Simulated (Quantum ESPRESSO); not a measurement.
# Infrared spectrum of PbO from first principles

PbO (space group P4/nmm, No. 129), a = 3.955 Å and c = 4.865 Å. Zone-centre modes computed with LDA in Quantum ESPRESSO (a plane-wave cutoff of 1143 eV and 8 × 8 × 6 k-points), at the computed lattice constants. Each line is drawn with a width of 12 cm⁻¹, chosen for the plot; the lines are those of transverse modes, and the longitudinal ones of polar modes lie higher.

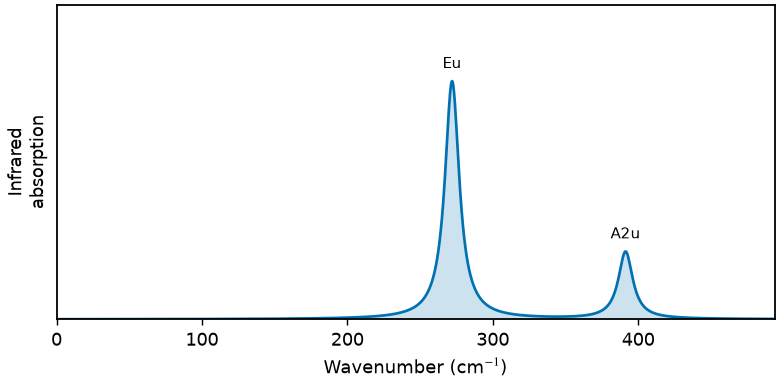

Of the 12 modes at the zone centre three are acoustic. The other 9 lie at six frequencies. The strongest infrared line is the Eu one at 272.0 cm⁻¹.

```
frequency (cm⁻¹)  modes  symmetry  infrared (strongest = 100)
            87.2      2        Eg                           0
           149.4      1       A1g                           0
           272.0      2        Eu                         100
           353.4      1       B1g                           0
           391.3      1       A2u                          28
           423.0      2        Eg                           0
```

Measured cost of this study's runs, whether or not they are used above (LDA, PbO, 4 atoms, k-mesh 8×8×6, cutoff 84 Ry), on shared hosts:

| program | run | hardware | wall time |
| --- | --- | --- | --- |
| Quantum ESPRESSO's pw.x | SCF | 4 MPI ranks of Arm Neoverse V2 | 42 s |
| Quantum ESPRESSO's ph.x | phonons by linear response | 4 MPI ranks of Arm Neoverse V2 | 24 min |
| Quantum ESPRESSO's dynmat.x | zone-centre modes, IR and Raman | 1 thread of Arm Neoverse V2 | 0.47 s |

Each time is that of one step. Some steps read the files of earlier runs, which need not all be listed here.

[This study's Quantum ESPRESSO runs used version 7.5.]
